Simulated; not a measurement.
# SiCP (doublet): the correlation ladder at a displaced geometry (v2), cc-pVDZ

How much of the correlation energy of SiCP (doublet) does each wave-function method recover here?

The runs use an electronic-structure code, Gaussian basis; cc-pVDZ, core rule «outside noble gas», up to 11 orbitals frozen.

To be run: UHF; CCSD(T) on ROHF; CCSD(T) on UHF; BCCD(T) on ROHF; CISD; CCSDT(Q) on ROHF; CCSDT(Q) on UHF.

22 further runs of the same task are left out: 11 that didn't finish, 11 set aside as unsound or not needed.

## (1) The geometry

The geometry is a PBE0/def2-TZVP stationary point (not a proven minimum) with its atoms shifted at random (size 0.100 Å).

3 atoms, charge 0, spin multiplicity 2.

Atoms are counted from 1 here; the program's logs count them from 0.

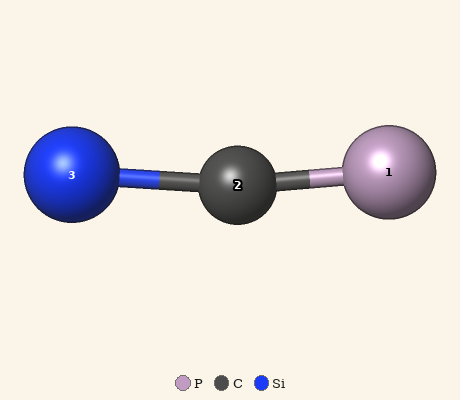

The geometry (phosphorus pink, carbon dark grey, silicon blue); atoms are numbered from 1 in the order of the file.

As a file:

```xyz
3
charge 0, multiplicity 2
P     0.08438    0.00522   -1.64294
C    -0.08050    0.01360   -0.05164
Si   -0.00388   -0.01883    1.69458
```

In the tables R marks a restricted open-shell determinant and U an unrestricted one; energies count from the table's Hartree-Fock row.

## (2) UHF

in.yaml

```yaml
crystal:
  periodic: [false, false, false]
  atoms:
    - {symbol: P, position_ang: [0.084376, 0.005225, -1.642936]}
    - {symbol: C, position_ang: [-0.080498, 0.013599, -0.051642]}
    - {symbol: Si, position_ang: [-0.003878, -0.018825, 1.694578]}
basis:
  gaussian: {orbitals: cc-pVDZ}
magnetization: {spin_polarized: true, initial_magnetization: 1}
hamiltonian: {xc: hf}
output: {orbitals: {seedname: orbitals}}
```

Launch:

```bash
> dft run in.yaml --threads 1 --pin off --events-out ev --progress --plain --max-ram 2393MiB
```

The log of the run:

```text
Functional definition: HF
  name "HF"
  cite "Fock, Z. Phys. 61, 126 (1930) doi:10.1007/BF01340294"
  parent pbe
  exchange = exact_x
  correlation = 0
512 factors; integrals over basis functions are off by at most 1.1e-3 eV
mean field evaluation 1: about -18159.9629 eV, gradient 1.6e1 eV
mean field evaluation 2: about -18159.9694 eV, gradient 1.6e1 eV
mean field evaluation 4: about -18161.7952 eV, gradient 2.7e0 eV
mean field evaluation 8: about -18162.0861 eV, gradient 5.0e-1 eV
mean field evaluation 16: about -18162.2404 eV, gradient 2.0e-2 eV
mean field evaluation 32: about -18161.5756 eV, gradient 6.0e-1 eV
mean field evaluation 64: about -18162.2299 eV, gradient 6.8e-2 eV
mean field evaluation 96: about -18162.1013 eV, gradient 9.9e-1 eV
mean field evaluation 128: about -18162.2255 eV, gradient 3.0e-1 eV
mean field evaluation 160: about -18162.0789 eV, gradient 5.0e-1 eV
mean field -18162.24038655 eV, -667.4500233972 hartree, gradient 5.6e-6 eV, S^2 1.373942; 5 other end points of the search recorded, 0 dependent functions left out
reference -18162.24038655 eV, -667.4500233972 hartree; 18, 17 occupied and 32, 33 virtual orbitals, 512 factors
Total energy: -18162.24038655 eV, -667.4500233972 hartree
```

Wall time 12 s (1 thread of AMD EPYC, shared host).

From the report: ⟨S²⟩ of the determinant 1.374 (pure doublet: 0.75). The determinant is far from a pure spin state, so its energy mixes those of several spin states (harmless only where they are near-degenerate, as at dissociation).

## (3) CCSD(T) on ROHF

Changes to in.yaml since step 2:

```diff
@@ -8,4 +8,3 @@
   gaussian: {orbitals: cc-pVDZ}
-magnetization: {spin_polarized: true, initial_magnetization: 1}
-hamiltonian: {xc: hf}
-output: {orbitals: {seedname: orbitals}}
+magnetization: {spin_polarized: false, initial_magnetization: 1}
+correlation: {method: ccsd_t, electrons: outside_noble_gas}
```

Same command.

The log of the run, shortened:

```text
Functional definition: HF
  name "HF"
  cite "Fock, Z. Phys. 61, 126 (1930) doi:10.1007/BF01340294"
  parent pbe
[...]
512 factors; integrals over basis functions are off by at most 1.1e-3 eV
[...]
mean field -18161.67705182 eV, -667.4293212275 hartree, gradient 1.5e-6 eV, S^2 0.750000; 9 other end points of the search recorded, 0 dependent functions left out
[...]
determinant -18161.67705182 eV, -667.4293212275 hartree, with singles and doubles -18170.76970357 eV, -667.7634700163 hartree
determinant -18161.66340747 eV, -667.4288198068 hartree, with singles and doubles -18170.75879344 eV, -667.7630690763 hartree
determinant -18158.53828081 eV, -667.3139735204 hartree, with singles and doubles -18167.08592352 eV, -667.6280935963 hartree
determinant -18158.51987564 eV, -667.3132971428 hartree, with singles and doubles -18167.06722979 eV, -667.6274066142 hartree
determinant -18161.67705182 eV, -667.4293212275 hartree, with singles and doubles -18170.77106796 eV, -667.7635201567 hartree
determinant -18161.66340747 eV, -667.4288198068 hartree, with singles and doubles -18170.76020669 eV, -667.7631210122 hartree
unrestricted determinant -18162.24038655 eV, -667.4500233972 hartree, S^2 1.3739
11 core orbitals not correlated: weight in the atoms' cores, before any rotation towards them, 1.000 or more for the frozen orbitals, at most 0.000 for the correlated occupied ones
reference -18161.67705182 eV, -667.4293212275 hartree; 7, 6 occupied and 32, 33 virtual orbitals, 512 factors
second order -8.34274413 eV of doubles, -0.08162786 eV of singles
cycle   1  -9.09401811 eV  change   -2.0e-6 eV  update   2.7e-6
perturbative correction -0.52713609 eV, -0.0193718939 hartree
Total energy: -18171.29820602 eV, -667.7828921229 hartree
```

It took 70 s on 1 thread of AMD EPYC, shared host.

From the report: correlation -9.6212 eV; T1 0.035; largest double amplitude 0.09.

## (4) CCSD(T) on UHF

Changes to in.yaml since step 3:

```diff
@@ -8,3 +8,3 @@
   gaussian: {orbitals: cc-pVDZ}
-magnetization: {spin_polarized: false, initial_magnetization: 1}
+magnetization: {spin_polarized: true, initial_magnetization: 1}
 correlation: {method: ccsd_t, electrons: outside_noble_gas}
```

Same command.

The log of the run, shortened:

```text
Functional definition: HF
  name "HF"
  cite "Fock, Z. Phys. 61, 126 (1930) doi:10.1007/BF01340294"
  parent pbe
[...]
512 factors; integrals over basis functions are off by at most 1.1e-3 eV
[...]
mean field -18162.24038655 eV, -667.4500233972 hartree, gradient 2.8e-6 eV, S^2 1.373941; 15 other end points of the search recorded, 0 dependent functions left out
determinant -18162.24038655 eV, -667.4500233972 hartree, with singles and doubles -18170.76912953 eV, -667.7634489207 hartree
determinant -18162.23048426 eV, -667.4496594946 hartree, with singles and doubles -18170.75972115 eV, -667.7631031691 hartree
determinant -18160.14225883 eV, -667.3729186254 hartree, with singles and doubles -18167.93654740 eV, -667.6593534471 hartree
determinant -18160.13291601 eV, -667.3725752831 hartree, with singles and doubles -18167.93376311 eV, -667.6592511267 hartree
determinant -18159.65161113 eV, -667.3548876549 hartree, with singles and doubles -18167.87002614 eV, -667.6569088362 hartree
determinant -18159.36206029 eV, -667.3442468580 hartree, with singles and doubles -18167.98479998 eV, -667.6611266968 hartree
determinant -18162.24038655 eV, -667.4500233972 hartree, with singles and doubles -18170.78537940 eV, -667.7640460923 hartree
determinant -18162.23048426 eV, -667.4496594946 hartree, with singles and doubles -18170.77559988 eV, -667.7636867016 hartree
11 core orbitals not correlated: weight in the atoms' cores, before any rotation towards them, 1.000 or more for the frozen orbitals, at most 0.000 for the correlated occupied ones
reference -18162.24038655 eV, -667.4500233972 hartree; 7, 6 occupied and 32, 33 virtual orbitals, 512 factors
second order -7.03431299 eV of doubles, -0.00000000 eV of singles
cycle   1  -8.54499029 eV  change    2.6e-6 eV  update   2.5e-6
perturbative correction -0.46473247 eV, -0.0170786032 hartree
Total energy: -18171.25010931 eV, -667.7811246015 hartree
```

It took 55 s on 1 thread of AMD EPYC, shared host.

From the report: ⟨S²⟩ of the determinant 1.374 (pure doublet: 0.75); correlation -9.0097 eV; T1 0.076; largest double amplitude 0.08. The determinant is far from a pure spin state, so its energy mixes those of several spin states (harmless only where they are near-degenerate, as at dissociation).

## (5) BCCD(T) on ROHF

Changes to in.yaml since step 4:

```diff
@@ -8,3 +8,3 @@
   gaussian: {orbitals: cc-pVDZ}
-magnetization: {spin_polarized: true, initial_magnetization: 1}
-correlation: {method: ccsd_t, electrons: outside_noble_gas}
+magnetization: {spin_polarized: false, initial_magnetization: 1}
+correlation: {method: bccd_t, electrons: outside_noble_gas}
```

The command is unchanged.

The log of the run, shortened:

```text
Functional definition: HF
  name "HF"
  cite "Fock, Z. Phys. 61, 126 (1930) doi:10.1007/BF01340294"
  parent pbe
[...]
512 factors; integrals over basis functions are off by at most 1.1e-3 eV
[...]
mean field -18161.67705182 eV, -667.4293212275 hartree, gradient 1.5e-6 eV, S^2 0.750000; 9 other end points of the search recorded, 0 dependent functions left out
[...]
determinant -18161.67705182 eV, -667.4293212275 hartree, with singles and doubles -18170.76970357 eV, -667.7634700163 hartree
determinant -18161.66340747 eV, -667.4288198068 hartree, with singles and doubles -18170.75879344 eV, -667.7630690763 hartree
determinant -18158.53828081 eV, -667.3139735204 hartree, with singles and doubles -18167.08592352 eV, -667.6280935963 hartree
determinant -18158.51987564 eV, -667.3132971428 hartree, with singles and doubles -18167.06722979 eV, -667.6274066142 hartree
determinant -18161.67705182 eV, -667.4293212275 hartree, with singles and doubles -18170.77106796 eV, -667.7635201567 hartree
determinant -18161.66340747 eV, -667.4288198068 hartree, with singles and doubles -18170.76020669 eV, -667.7631210122 hartree
unrestricted determinant -18162.24038655 eV, -667.4500233972 hartree, S^2 1.3739
11 core orbitals not correlated: weight in the atoms' cores, before any rotation towards them, 1.000 or more for the frozen orbitals, at most 0.000 for the correlated occupied ones
reference -18161.67705182 eV, -667.4293212275 hartree; 7, 6 occupied and 32, 33 virtual orbitals, 512 factors
second order -8.34274413 eV of doubles, -0.08162786 eV of singles
cycle   1  -9.06768482 eV  change    2.6e-2 eV  update   1.3e-2
[...]
cycle  13  -9.08006224 eV  change   -5.1e-6 eV  update   9.7e-6
perturbative correction -0.54332137 eV, -0.0199666921 hartree
Total energy: -18171.30043543 eV, -667.7829740522 hartree
```

Wall time 47 s (1 thread of AMD EPYC, shared host).

From the report: correlation -9.6234 eV; largest double amplitude 0.08.

## (6) CISD

Changes to in.yaml since step 5:

```diff
@@ -9,2 +9,2 @@
 magnetization: {spin_polarized: false, initial_magnetization: 1}
-correlation: {method: bccd_t, electrons: outside_noble_gas}
+correlation: {active_space: {ras: {orbitals: [6, 1, 32], electrons: 13, max_holes: 2, max_particles: 2}, fixed_orbitals: true}}
```

The command is unchanged.

The log of the run:

```text
Functional definition: HF
  name "HF"
  cite "Fock, Z. Phys. 61, 126 (1930) doi:10.1007/BF01340294"
  parent pbe
  exchange = exact_x
  correlation = 0
512 factors; integrals over basis functions are off by at most 1.1e-3 eV
mean field evaluation 1: about -18160.0086 eV, gradient 2.2e1 eV
mean field evaluation 2: about -18160.0150 eV, gradient 2.2e1 eV
mean field evaluation 4: about -18161.5868 eV, gradient 2.9e0 eV
mean field evaluation 8: about -18161.6740 eV, gradient 2.1e-1 eV
mean field evaluation 16: about -18161.2334 eV, gradient 5.8e0 eV
mean field evaluation 32: about -18161.6636 eV, gradient 7.6e-2 eV
mean field evaluation 64: about -18161.6749 eV, gradient 6.7e-2 eV
mean field -18161.67705182 eV, -667.4293212275 hartree, gradient 1.5e-6 eV, S^2 0.750000; 6 other end points of the search recorded, 0 dependent functions left out
reference -18161.67705182 eV, -667.4293212275 hartree; 18, 17 occupied and 32, 33 virtual orbitals, 512 factors
state -18169.63420544 eV, -667.7217412294 hartree
Total energy: -18169.63420544 eV, -667.7217412294 hartree
```

Wall time 16 s (1 thread of AMD EPYC, shared host).

From the report: 49,942 determinants.

## (7) CCSDT(Q) on ROHF

Changes to in.yaml since step 6:

```diff
@@ -9,2 +9,2 @@
 magnetization: {spin_polarized: false, initial_magnetization: 1}
-correlation: {active_space: {ras: {orbitals: [6, 1, 32], electrons: 13, max_holes: 2, max_particles: 2}, fixed_orbitals: true}}
+correlation: {method: ccsdt_q, electrons: outside_noble_gas}
```

Same command.

The log of the run, shortened:

```text
Functional definition: HF
  name "HF"
  cite "Fock, Z. Phys. 61, 126 (1930) doi:10.1007/BF01340294"
  parent pbe
[...]
925 factors; integrals over basis functions are off by at most 1.7e-7 eV
[...]
mean field -18161.67711378 eV, -667.4293235045 hartree, gradient 1.4e-6 eV, S^2 0.750000; 9 other end points of the search recorded, 0 dependent functions left out
[...]
determinant -18161.67711378 eV, -667.4293235045 hartree, with singles and doubles -18170.76978362 eV, -667.7634729578 hartree
determinant -18161.66346950 eV, -667.4288220865 hartree, with singles and doubles -18170.75887317 eV, -667.7630720062 hartree
determinant -18158.53833613 eV, -667.3139755536 hartree, with singles and doubles -18167.08600700 eV, -667.6280966643 hartree
determinant -18158.51993057 eV, -667.3132991616 hartree, with singles and doubles -18167.06731226 eV, -667.6274096452 hartree
determinant -18161.67711378 eV, -667.4293235045 hartree, with singles and doubles -18170.77114781 eV, -667.7635230910 hartree
determinant -18161.66346950 eV, -667.4288220865 hartree, with singles and doubles -18170.76028659 eV, -667.7631239484 hartree
unrestricted determinant -18162.24044711 eV, -667.4500256226 hartree, S^2 1.3739
11 core orbitals not correlated: weight in the atoms' cores, before any rotation towards them, 1.000 or more for the frozen orbitals, at most 0.000 for the correlated occupied ones
reference -18161.67711378 eV, -667.4293235045 hartree; 7, 6 occupied and 32, 33 virtual orbitals, 925 factors
second order -8.34277300 eV of doubles, -0.08162785 eV of singles
cycle   1  -8.53449346 eV  change   -1.1e-1 eV  update   1.4e-1
[...]
cycle  22  -9.64624740 eV  change   -6.6e-7 eV  update   7.6e-7
perturbative correction -0.06379220 eV, -0.0023443201 hartree
Total energy: -18171.38715338 eV, -667.7861608781 hartree
```

Run time: 2.4 min. Hardware: 1 thread of AMD EPYC, shared host; peak memory 0.63 GiB.

From the report: correlation -9.7100 eV; T1 0.037; largest double amplitude 0.11.

## (8) CCSDT(Q) on UHF

Changes to in.yaml since step 7:

```diff
@@ -8,3 +8,3 @@
   gaussian: {orbitals: cc-pVDZ}
-magnetization: {spin_polarized: false, initial_magnetization: 1}
+magnetization: {spin_polarized: true, initial_magnetization: 1}
 correlation: {method: ccsdt_q, electrons: outside_noble_gas}
```

The command is unchanged.

The log of the run, shortened:

```text
Functional definition: HF
  name "HF"
  cite "Fock, Z. Phys. 61, 126 (1930) doi:10.1007/BF01340294"
  parent pbe
[...]
925 factors; integrals over basis functions are off by at most 1.7e-7 eV
[...]
mean field -18162.24044711 eV, -667.4500256226 hartree, gradient 2.8e-6 eV, S^2 1.373941; 15 other end points of the search recorded, 0 dependent functions left out
determinant -18162.24044711 eV, -667.4500256226 hartree, with singles and doubles -18170.76920932 eV, -667.7634518527 hartree
determinant -18162.23054480 eV, -667.4496617192 hartree, with singles and doubles -18170.75980129 eV, -667.7631061140 hartree
determinant -18160.14232052 eV, -667.3729208925 hartree, with singles and doubles -18167.93662908 eV, -667.6593564489 hartree
determinant -18160.13297754 eV, -667.3725775443 hartree, with singles and doubles -18167.93384402 eV, -667.6592540997 hartree
determinant -18159.65167948 eV, -667.3548901669 hartree, with singles and doubles -18167.87010472 eV, -667.6569117237 hartree
determinant -18159.36213359 eV, -667.3442495517 hartree, with singles and doubles -18167.98487782 eV, -667.6611295573 hartree
determinant -18162.24044711 eV, -667.4500256226 hartree, with singles and doubles -18170.78545975 eV, -667.7640490449 hartree
determinant -18162.23054480 eV, -667.4496617192 hartree, with singles and doubles -18170.77568021 eV, -667.7636896535 hartree
11 core orbitals not correlated: weight in the atoms' cores, before any rotation towards them, 1.000 or more for the frozen orbitals, at most 0.000 for the correlated occupied ones
reference -18162.24044711 eV, -667.4500256226 hartree; 7, 6 occupied and 32, 33 virtual orbitals, 925 factors
second order -7.03433737 eV of doubles, -0.00000000 eV of singles
cycle   1  -7.61909638 eV  change   -5.8e-1 eV  update   1.4e-1
[...]
cycle  26  -9.08942702 eV  change   -8.3e-7 eV  update   4.5e-7
perturbative correction -0.06077615 eV, -0.0022334822 hartree
Total energy: -18171.39065028 eV, -667.7862893868 hartree
```

It took 2.6 min on 1 thread of AMD EPYC, shared host; peak memory 0.49 GiB.

From the report: ⟨S²⟩ of the determinant 1.374 (pure doublet: 0.75); correlation -9.1502 eV; T1 0.085; largest double amplitude 0.10. The determinant is far from a pure spin state, so its energy mixes those of several spin states (harmless only where they are near-degenerate, as at dissociation).

## (9) All levels against the top one

No level here is safe as a reference; RCCSDT(Q) serves as a yardstick only. Rows without a time come out of other runs: HF, MP2 and CCSD of CCSD(T), CCSDT of CCSDT(Q).

```
   method  energy from the lowest RHF (kcal/mol)  from RCCSDT(Q) (kcal/mol)     time
      RHF                                   0.00                    +223.92         
      UHF                                 -12.99                    +210.93         
     RMP2                                -194.27                     +29.65         
     UMP2                                -175.21                     +48.71         
     CISD                                -183.50                     +40.42     16 s
    RCCSD                                -209.71                     +14.21         
    UCCSD                                -210.04                     +13.88         
 RCCSD(T)                                -221.87                      +2.05     70 s
 UCCSD(T)                                -220.76                      +3.16     55 s
  BCCD(T)                                -221.92                      +2.00     47 s
   RCCSDT                                -222.45                      +1.47         
   UCCSDT                                -222.60                      +1.32         
RCCSDT(Q)                                -223.92                          0  2.4 min
UCCSDT(Q)                                -224.00                      -0.08  2.6 min
```

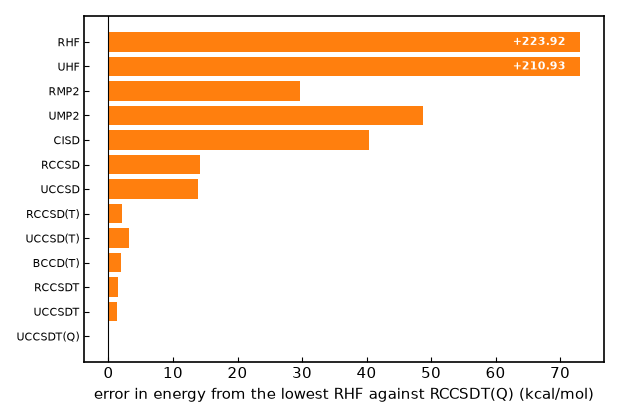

How far each level lands from RCCSDT(Q). Bars with a number in them are cut short.

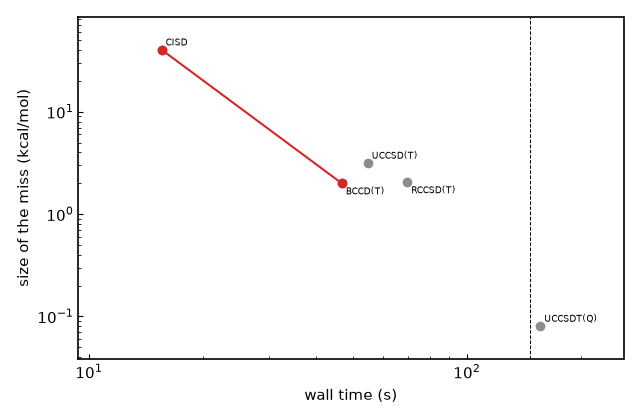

Accuracy for the time spent; red marks the levels that beat every quicker one drawn (of those quicker than the yardstick), and the dashed line is the time of RCCSDT(Q). Times are from a shared host.

## (10) Summary of results

```
                      quantity            value
RCCSDT(Q) below the RHF energy       -9.7101 eV
           RMP2 from RCCSDT(Q)  +29.65 kcal/mol
           UMP2 from RCCSDT(Q)  +48.71 kcal/mol
          RCCSD from RCCSDT(Q)  +14.21 kcal/mol
       RCCSD(T) from RCCSDT(Q)   +2.05 kcal/mol
       UCCSD(T) from RCCSDT(Q)   +3.16 kcal/mol
      UCCSDT(Q) from RCCSDT(Q)   -0.08 kcal/mol
                 T1 diagnostic            0.035
```

What this shows: RCCSD(T) misses by +2.05 kcal/mol, 0.9 % of the correlation energy. CCSD(T) misses by +2.05 kcal/mol on the restricted determinant and by +3.16 kcal/mol on the unrestricted one; the two need not hold the same state or core. Warnings: spin contamination.
